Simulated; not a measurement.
# Structure of Ti₃Hg

Ti₃Hg, cubic, space group Pm3̄n (No. 223), a = 5.169 Å. The picture shows the structure after relaxing cell and atoms with r²SCAN.

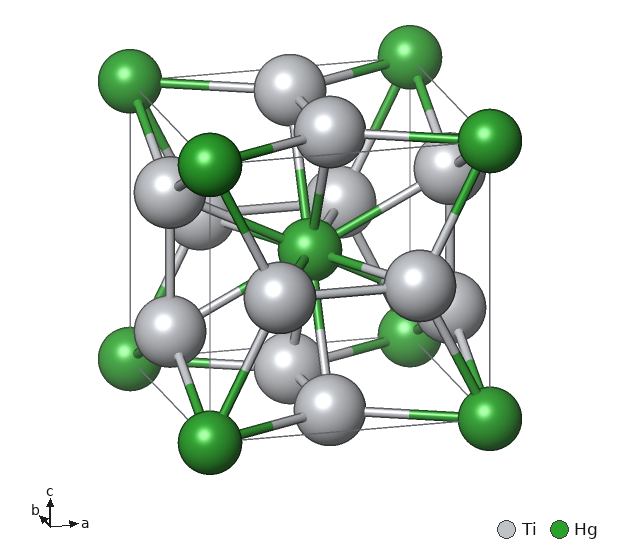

Thin lines mark the conventional cell.

Each Ti has two Ti neighbours, 2.58 Å away, in a straight line. Around each Hg lie twelve Ti, at the corners of a distorted icosahedron, 2.89 Å away.

With 2 formula units in a cell of 138.1 Å³ the density is 8.28 g/cm³. The run says nothing on whether this crystal structure is the stable one.

Cost of the run (cell relaxation, r2SCAN, Ti3Hg, 8 atoms, k-mesh 8×8×8, cutoff 500 eV): 75 s of wall time on 4 threads of Arm Neoverse N1, shared host.
